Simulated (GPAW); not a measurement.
# Near-edge structure at the Be K edge of BePd (Pm-3m)

What does one-electron theory with a core hole give for the Be K edge of BePd (Pm-3m)?

Calculated with GPAW 26.7.0; X-ray absorption from dipole matrix elements to empty bands, plane-wave PAW LDA.

## Step 1: Set-up

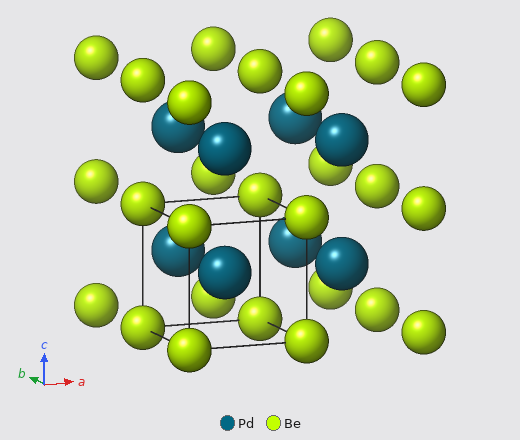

The starting structure, seen slightly off an axis (palladium blue, beryllium green). 2×2×2 cells are drawn. Some periodic images of atoms are drawn too.

Coordinates:

```
Pd Be
1.0
     2.81300    0.00000    0.00000
     0.00000    2.81300    0.00000
     0.00000    0.00000    2.81300
Pd Be
1 1
Direct
  0.50000 0.50000 0.50000
  0.00000 0.00000 0.00000
```

## Step 2: Ground state of the crystal

A plain self-consistent run shows whether there is a gap, which decides the set-up of the core-hole run.

The input, scf.py:

```python
import numpy as np
from ase import Atoms
from ase.parallel import parprint, paropen
from gpaw import GPAW, PW, FermiDirac, Mixer, MixerDif, setup_paths
from gpaw.test import gen
setup_paths.insert(0, '.')
gen('Be', name='nch1s', xcname='LDA', corehole=(1, 0, 0), write_xml=True)
from gpaw.mpi import world
world.barrier()

atoms = Atoms('PdBe',
    cell=[[2.813, 0, 0],
     [0, 2.813, 0],
     [0, 0, 2.813]],
    scaled_positions=[[0.5, 0.5, 0.5],
     [0, 0, 0]],
    pbc=True)
atoms.calc = calc = GPAW(legacy_gpaw=True, mode=PW(430, force_complex_dtype=True), xc='LDA', setups={1: 'nch1s'},
    kpts={'size': (9, 9, 9), 'gamma': True}, occupations=FermiDirac(0.05),
    charge=0, mixer=Mixer(0.1, 5, 50), maxiter=150,
    convergence={'density': 0.0001, 'eigenstates': 1e-6}, txt='scf.txt')
energy = atoms.get_potential_energy() + calc.get_reference_energy()
ef = calc.get_fermi_level()
out = dict(energy=energy, fermi=ef, forces=atoms.get_forces().tolist())
parprint(f'all-electron energy {energy:.4f} eV, Fermi level {ef:.4f} eV')
ev = np.array([[calc.get_eigenvalues(k, s) for k in range(len(calc.get_ibz_k_points()))] for s in range(calc.get_number_of_spins())])
out['homo'], out['lumo'], out['counts'] = ev[ev < ef].max(), ev[ev > ef].min(), sorted(set((ev < ef).sum((0, 2)).tolist()))
out['filled'] = (ev[:, 0] < ef).sum(1).tolist()
import json
with paropen('out.json', 'w') as f:
    json.dump(out, f)
```

Launch:

```sh
$ OMP_NUM_THREADS=1 mpirun -n 4 gpaw python scf.py
```

Numbers of over 12 decimals in the logs are rounded to 6 here.

The log of the run:

```text
Input parameters:
  convergence: {density: 0.0001,
                eigenstates: 1e-06}
  kpts: {gamma: True,
         size: (9, 9, 9)}
  maxiter: 150
  mixer: {backend: pulay,
          beta: 0.1,
          method: separate,
          nmaxold: 5,
          weight: 50}
  mode: {ecut: 430.0,
         force_complex_dtype: True,
         name: pw}
  occupations: {fixmagmom: False,
                name: fermi-dirac,
                width: 0.05}
  setups: {1: nch1s}

Initialize ...

[... PAW data sets ...]

Reference energy: -137491.266546  # eV

Spin-paired calculation

[... convergence settings ...]
Symmetries present (total): 48
  [... symmetry matrices ...]

729 k-points: 9 x 9 x 9 Monkhorst-Pack grid
35 k-points in the irreducible part of the Brillouin zone
       k-points in crystal coordinates                weights
   0:     0.00000000    0.00000000    0.00000000          1/729
   1:     0.11111111    0.00000000    0.00000000          6/729
   2:     0.11111111    0.11111111    0.00000000         12/729
   3:     0.11111111    0.11111111    0.11111111          8/729
   4:     0.22222222    0.00000000    0.00000000          6/729
   5:     0.22222222    0.11111111    0.00000000         24/729
   6:     0.22222222    0.11111111    0.11111111         24/729
   7:     0.22222222    0.22222222    0.00000000         12/729
   8:     0.22222222    0.22222222    0.11111111         24/729
   9:     0.22222222    0.22222222    0.22222222          8/729
          ...
  34:     0.44444444    0.44444444    0.44444444          8/729

Wave functions: Plane wave expansion
  Cutoff energy: 430.000 eV
  Number of coefficients (min, max): 445, 461
  Pulay-stress correction: 0.000000 eV/Ang^3 (de/decut=0.000000)
  Using FFTW library
  Wavefunction extrapolation:
    Improved wavefunction reuse through dual PAW basis

Occupation numbers: Fermi-Dirac:
  width: 0.0500  # eV

Eigensolver
   Davidson(niter=2)

Densities:
  Coarse grid: 14*14*14 grid
  Fine grid: 28*28*28 grid
  Total Charge: 0.000000

Density mixing:
  Method: separate
  Backend: pulay
  Linear mixing parameter: 0.1
  old densities: 5
  Width of damping distribution: 1.1
  Damping of long wavelength oscillations: 50

[... Hamiltonian set-up ...]
Number of atoms: 2
Number of atomic orbitals: 16
Number of bands in calculation: 15
Number of valence electrons: 18
Bands to converge: occupied

... initialized

Initializing position-dependent things.

Density initialized from atomic densities
Creating initial wave functions:
  15 bands from LCAO basis set

Positions:
   0 Pd     1.406500    1.406500    1.406500    ( 0.0000,  0.0000,  0.0000)
   1 Be     0.000000    0.000000    0.000000    ( 0.0000,  0.0000,  0.0000)

Unit cell:
           periodic     x           y           z      points  spacing
  1. axis:    yes    2.813000    0.000000    0.000000    14     0.2009
  2. axis:    yes    0.000000    2.813000    0.000000    14     0.2009
  3. axis:    yes    0.000000    0.000000    2.813000    14     0.2009

  Lengths:   2.813000   2.813000   2.813000
  Angles:   90.000000  90.000000  90.000000

Effective grid spacing dv^(1/3) = 0.2009

iter:   1   -14.179861
iter:   2   -12.037641   -1.36  -0.98
iter:   3   -10.739391   -0.71  -1.16
iter:   4   -10.713630   -3.13  -1.86
iter:   5   -10.685529   -2.41  -1.86
iter:   6   -10.655582   -2.74  -2.16
iter:   7   -10.656735   -4.23  -2.92
iter:   8   -10.655213c  -4.01  -2.74
iter:   9   -10.655225c  -4.61  -3.31
iter:  10   -10.655222c  -5.86  -3.37
iter:  11   -10.655204c  -4.95  -3.40
iter:  12   -10.655209c  -5.53  -3.78
iter:  13   -10.655201c  -6.49c -3.63
iter:  14   -10.655200c  -7.34c -4.02c

Converged after 14 iterations.

Dipole moment: (0.000000, 0.000000, 0.000000) |e|*Ang

Energy contributions relative to reference atoms: (reference = -137491.266546)

Kinetic:         -2.329143
Potential:       -1.600112
External:        +0.000000
XC:              -6.618513
Entropy (-ST):   -0.007185
Local:           -0.103839
SIC:             +0.000000
--------------------------
Free energy:    -10.658792
Extrapolated:   -10.655200

Showing only first 2 kpts
 Kpt  Band  Eigenvalues  Occupancy
  0     7      7.27910    2.00000
  0     8      7.27910    2.00000
  0     9     14.89613    0.00000
  0    10     14.89613    0.00000

  1     7      7.05053    2.00000
  1     8      7.29600    2.00000
  1     9     14.05373    0.00000
  1    10     15.34237    0.00000

Fermi level: 9.67400

No gap
No difference between direct/indirect transitions

Forces in eV/Ang:
  0 Pd    0.00000   -0.00000    0.00000
  1 Be    0.00000   -0.00000    0.00000
Scalar-relativistic atomic LDA calculation for Be (Beryllium, Z=4)
Core hole in 1s state (1s occupation: 2.0)
300 radial gridpoints.
|------------------------------------------------|
|------------------------------------------------|
[... the atom generator's iteration count ...]

Energy contributions:
-------------------------
Kinetic:      +14.316614
XC:            -2.514724
Potential:    -26.251299
-------------------------
Total:        -14.449409

state      eigenvalue         ekin         rmax
-----------------------------------------------
1s^2.0 :    -3.856640     6.590816        0.269
2s^2.0 :    -0.205785     0.567491        2.042
2p^0.0 :    -0.077135     0.368156        2.282
-----------------------------------------------
(units: Bohr and Hartree)

Generating PAW setup
Kinetic energy of the core from tauc = 13.184401
Cutoffs:
rc(s)=1.500
rc(p)=1.500
rc(d)=1.500
rc(vbar)=1.350
rc(comp)=1.500
rc(nct)=1.500

Kinetic energy of the core states: 13.181632
Charge: 0.0
Core electrons: 2.0
Valence electrons: 2.0
Pseudo-core charge: 0.147398
Shape function alpha=4.444
Pseudo-electron charge 2.143853
state    eigenvalue         norm
--------------------------------
2s(2) :    -0.205785     0.998227
*s    :     0.794215
2p(0) :    -0.077135     0.989984
*p    :     0.922865
*d    :     0.000000
--------------------------------

Diagonalizing with gridspacing h=0.050

state   all-electron     PAW
-------------------------------
2s:      -0.205785    -0.205855
2p:      -0.077135    -0.077225
*d:                    0.040062
*f:                    0.071942
-------------------------------
all-electron energy -137501.9217 eV, Fermi level 9.6740 eV
```

Run time: 4.1 s. Hardware: 4 MPI ranks of Arm Neoverse V1, shared host; peak memory 0.16 GiB.

The mesh shows no gap, so the system is treated as a metal and the core electron is put at the Fermi level (neutral cell).

## Step 3: Spectrum without a core hole, Be atom 2

This cheap baseline ignores the attraction of the hole: it shows the absorber's empty states as they are in the ground state. The data set with a hole of occupation 0 only carries the core orbital.

The absorber has 8 Pd at 2.44 Å and 6 Be at 2.81 Å (cube and octahedron, as in bcc, site symmetry m-3m).

The input, xas.py:

```python
import numpy as np
from ase import Atoms
from ase.parallel import parprint, paropen
from gpaw import GPAW, PW, FermiDirac, Mixer, MixerDif, setup_paths
from gpaw.test import gen
setup_paths.insert(0, '.')
gen('Be', name='nch1s', xcname='LDA', corehole=(1, 0, 0), write_xml=True)
from gpaw.mpi import world
world.barrier()

atoms = Atoms('PdBe',
    cell=[[2.813, 0, 0],
     [0, 2.813, 0],
     [0, 0, 2.813]],
    scaled_positions=[[0.5, 0.5, 0.5],
     [0, 0, 0]],
    pbc=True)
atoms.calc = calc = GPAW(legacy_gpaw=True, mode=PW(430, force_complex_dtype=True), xc='LDA', setups={1: 'nch1s'},
    kpts={'size': (12, 12, 12), 'gamma': True}, occupations=FermiDirac(0.1),
    charge=0, mixer=Mixer(0.1, 5, 50), maxiter=150,
    convergence={'density': 0.0001, 'eigenstates': 1e-6}, txt='scf.txt')
energy = atoms.get_potential_energy() + calc.get_reference_energy()
ef = calc.get_fermi_level()
out = dict(energy=energy, fermi=ef, forces=atoms.get_forces().tolist())
parprint(f'all-electron energy {energy:.4f} eV, Fermi level {ef:.4f} eV')
ev = np.array([[calc.get_eigenvalues(k, s) for k in range(len(calc.get_ibz_k_points()))] for s in range(calc.get_number_of_spins())])
out['homo'], out['lumo'], out['counts'] = ev[ev < ef].max(), ev[ev > ef].min(), sorted(set((ev < ef).sum((0, 2)).tolist()))
out['filled'] = (ev[:, 0] < ef).sum(1).tolist()

from ase.units import Ha
from gpaw.xas import dipole_matrix_elements
nb = int(calc.get_number_of_electrons() / 2) + 22
top = nb
nscf = calc.fixed_density(kpts={'size': (7, 7, 7), 'gamma': True},
    convergence={'eigenstates': 1.0}, txt='nscf.txt')
nscf.diagonalize_full_hamiltonian(nbands=nb)
cell = atoms.cell.array
ops = [cell.T @ U.T @ np.linalg.inv(cell.T) for U in nscf.wfs.kd.symmetry.op_scc]
E = np.arange(-25, 34, 0.1)
fwhm = np.interp(E, [4, 25], [0.9, 3.5])
Y, X, zero, highest = 0, 0, 1e9, 1e9
for spin in range(nscf.get_number_of_spins()):
    wfs = nscf.wfs
    A = dipole_matrix_elements(wfs.setups[1])
    eps = np.zeros((wfs.kd.nibzkpts, nb))
    d = np.zeros((3, A.shape[1], wfs.kd.nibzkpts, nb), complex)
    for kpt in wfs.kpt_u:
        if kpt.s == spin and 1 in kpt.P_ani:
            eps[kpt.k] = kpt.eps_n * Ha
            d[:, :, kpt.k] = (kpt.weight * wfs.nspins / 2) ** 0.5 * np.inner(A, kpt.P_ani[1])
    world.sum(eps)
    world.sum(d)
    T = np.einsum('amkn,bmkn->abkn', d, d.conj()).real
    T = sum(np.einsum('ai,ijkn,bj->abkn', R, T, R) for R in ops) / len(ops)
    empty = eps > ef
    zero, highest = min(zero, eps[empty].min()), min(highest, eps[:, top - 1].min())
    lines = [(eps, T, empty)] if spin == 0 else lines + [(eps, T, empty)]
for eps, T, empty in lines:
    f = np.einsum('aakn->akn', T).reshape(3, -1)
    x = eps.ravel() - zero
    w = np.interp(x, E, fwhm) / 2.35482
    g = np.exp(-0.5 * ((E[:, None] - x) / w) ** 2) / (w * (2 * np.pi) ** 0.5)
    Y = Y + (f * empty.ravel()) @ g.T
    X = X + (f * ~empty.ravel()) @ g.T
out.update(E=E.round(2).tolist(), xas=Y.tolist(), xes=X.tolist(), zero=zero, valid=highest - zero, nk=len(eps), nb=nb)
for i in range(0, len(E), 10):
    parprint(f'{E[i]:7.2f}', *(f'{v:10.3e}' for v in Y[:, i]))
import json
with paropen('out.json', 'w') as f:
    json.dump(out, f)
```

Launch:

```sh
$ OMP_NUM_THREADS=1 mpirun -n 4 gpaw python xas.py
```

The log of the run:

```text
Input parameters:
  convergence: {density: 0.0001,
                eigenstates: 1e-06}
  kpts: {gamma: True,
         size: (12, 12, 12)}
  maxiter: 150
  mixer: {backend: pulay,
          beta: 0.1,
          method: separate,
          nmaxold: 5,
          weight: 50}
  mode: {ecut: 430.0,
         force_complex_dtype: True,
         name: pw}
  occupations: {fixmagmom: False,
                name: fermi-dirac,
[...]
*p    :     0.922865
*d    :     0.000000
--------------------------------

Diagonalizing with gridspacing h=0.050

state   all-electron     PAW
-------------------------------
2s:      -0.205785    -0.205855
2p:      -0.077135    -0.077225
*d:                    0.040062
*f:                    0.071942
-------------------------------
all-electron energy -137501.9241 eV, Fermi level 9.5887 eV
[...]
32.00  8.474e-04  8.474e-04  8.474e-04
  33.00  8.756e-04  8.756e-04  8.756e-04
[key lines of the parts left out:]
Converged after 12 iterations.
Dipole moment: (0.000000, 0.000000, 0.000000) |e|*Ang
Free energy:    -10.670495
Fermi level: 9.58871
```

Wall time 6.9 s (4 MPI ranks); peak memory 0.19 GiB.

The Be K spectrum, Be atom 2, no core hole (energy from the lowest empty level; intensity scaled to a mean of 1 over the first 20 eV):

| E (eV) | intensity |
| --- | --- |
| -2.0 | 0.00 |
| -0.5 | 0.15 |
| 1.0 | 0.34 |
| 2.5 | 0.66 |
| 4.0 | 0.50 |
| 5.5 | 1.03 |
| 7.0 | 1.95 |
| 8.5 | 2.61 |
| 10.0 | 0.89 |
| 11.5 | 0.53 |
| 13.0 | 0.56 |
| 14.5 | 0.84 |
| 16.0 | 0.99 |
| 17.5 | 0.93 |
| 19.0 | 0.86 |
| 20.5 | 0.68 |
| 22.0 | 0.70 |
| 23.5 | 0.63 |
| 25.0 | 0.66 |
| 26.5 | 0.85 |
| 28.0 | 1.00 |
| 29.5 | 0.89 |
| 31.0 | 0.70 |

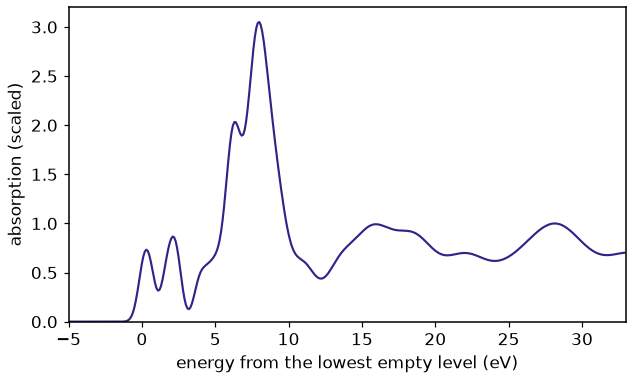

The Be K edge, Be atom 2, no core hole: main maxima at 6.3, 8.0 and 16.0 eV.

Main maxima below 24 eV (height): 0.3 eV (0.73), 2.1 eV (0.87), 6.3 eV (2.03), 8.0 eV (3.05) and 16.0 eV (0.99). A K edge sees empty p states on the absorber.

The same matrix elements for filled bands give the Be K emission of Be atom 2 (ground-state approximation; energy from the lowest empty level, largest value 1):

| E (eV) | emission |
| --- | --- |
| -24.0 | 0.00 |
| -22.5 | 0.00 |
| -21.0 | 0.00 |
| -19.5 | 0.00 |
| -18.0 | 0.00 |
| -16.5 | 0.00 |
| -15.0 | 0.00 |
| -13.5 | 0.00 |
| -12.0 | 0.00 |
| -10.5 | 0.00 |
| -9.0 | 0.02 |
| -7.5 | 0.21 |
| -6.0 | 0.69 |
| -4.5 | 0.72 |
| -3.0 | 0.61 |
| -1.5 | 0.30 |
| 0.0 | 0.03 |
| 1.5 | 0.00 |
| 3.0 | 0.00 |

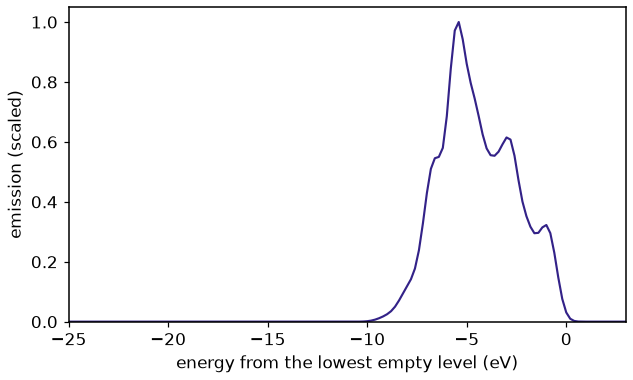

X-ray emission from the filled bands.

Emission maxima: -5.4 eV (1.00) and -3.0 eV (0.61).

## Step 4: Supercell without a hole, the energy reference

The photon energy needs a difference of total energies, so the cell and mesh of the coming hole run are first run without a hole.

scf.py, as its differences from that of step 2:

```diff
@@ -10,11 +10,33 @@
 
-atoms = Atoms('PdBe',
-    cell=[[2.813, 0, 0],
-     [0, 2.813, 0],
-     [0, 0, 2.813]],
-    scaled_positions=[[0.5, 0.5, 0.5],
-     [0, 0, 0]],
+atoms = Atoms('Pd12Be12',
+    cell=[[-5.626, 2.813, -2.813],
+     [2.813, -5.626, -2.813],
+     [-2.813, -5.626, 2.813]],
+    scaled_positions=[[0.66666667, 0.70833333, 0.875],
+     [0.66666667, 0.95833333, 0.125],
+     [0, 0.875, 0.375],
+     [0.33333333, 0.04166667, 0.875],
+     [0.66666667, 0.20833333, 0.375],
+     [0, 0.375, 0.875],
+     [0.33333333, 0.79166667, 0.625],
+     [0, 0.125, 0.625],
+     [0.33333333, 0.29166667, 0.125],
+     [0.66666667, 0.45833333, 0.625],
+     [0, 0.625, 0.125],
+     [0.33333333, 0.54166667, 0.375],
+     [0, 0, 0],
+     [0, 0.25, 0.25],
+     [0.33333333, 0.16666667, 0.5],
+     [0.66666667, 0.33333333, 0],
+     [0, 0.5, 0.5],
+     [0.33333333, 0.66666667, 0],
+     [0.66666667, 0.08333333, 0.75],
+     [0.33333333, 0.41666667, 0.75],
+     [0.66666667, 0.58333333, 0.25],
+     [0, 0.75, 0.75],
+     [0.33333333, 0.91666667, 0.25],
+     [0.66666667, 0.83333333, 0.5]],
     pbc=True)
-atoms.calc = calc = GPAW(legacy_gpaw=True, mode=PW(430, force_complex_dtype=True), xc='LDA', setups={1: 'nch1s'},
-    kpts={'size': (9, 9, 9), 'gamma': True}, occupations=FermiDirac(0.05),
+atoms.calc = calc = GPAW(legacy_gpaw=True, mode=PW(430, force_complex_dtype=True), xc='LDA', setups={12: 'nch1s'},
+    kpts={'size': (3, 3, 3), 'gamma': True}, occupations=FermiDirac(0.1),
     charge=0, mixer=Mixer(0.1, 5, 50), maxiter=150,
```

Launch:

```sh
$ OMP_NUM_THREADS=1 mpirun -n 4 gpaw python scf.py
```

The log of the run:

```text
Input parameters:
  convergence: {density: 0.0001,
                eigenstates: 1e-06}
  kpts: {gamma: True,
         size: (3, 3, 3)}
  maxiter: 150
  mixer: {backend: pulay,
          beta: 0.1,
          method: separate,
          nmaxold: 5,
          weight: 50}
  mode: {ecut: 430.0,
         force_complex_dtype: True,
         name: pw}
  occupations: {fixmagmom: False,
                name: fermi-dirac,
[...]
2s(2) :    -0.205785     0.998227
*s    :     0.794215
2p(0) :    -0.077135     0.989984
*p    :     0.922865
*d    :     0.000000
--------------------------------

Diagonalizing with gridspacing h=0.050

state   all-electron     PAW
-------------------------------
2s:      -0.205785    -0.205855
2p:      -0.077135    -0.077225
*d:                    0.040062
*f:                    0.071942
-------------------------------
all-electron energy -1650022.8094 eV, Fermi level 9.5953 eV
[key lines of the parts left out:]
Converged after 15 iterations.
Dipole moment: (-0.000000, 0.000000, 0.000000) |e|*Ang
Free energy:   -127.787641
Fermi level: 9.59533
```

Wall time 91 s (4 MPI ranks); peak memory 0.33 GiB.

Reference energy: -1650022.809 eV with the cores included.

[end of part 1 of 3]

[Banner, clock and machine lines of the logs are left out without a mark of their own.]

[Logs are printed without paths, hosts, clocks, repeated set-up lines and the standing remarks that a program may print on its own settings, such as how far it seeks lower states.]

[Hosts, paths, dates, database ids (printed as entryN), source tags and the programs' standing remarks are cut or masked in the printed files.]

[Lists of maxima count a maximum above −3 eV only where it reaches 4 % of the highest in the window and stands out from its surroundings by 2 % of it (1.5 % where it reaches 55 %); shoulders and weaker maxima are passed over, and of the rest the first, up to two pre-edge ones and the few strongest are named.]
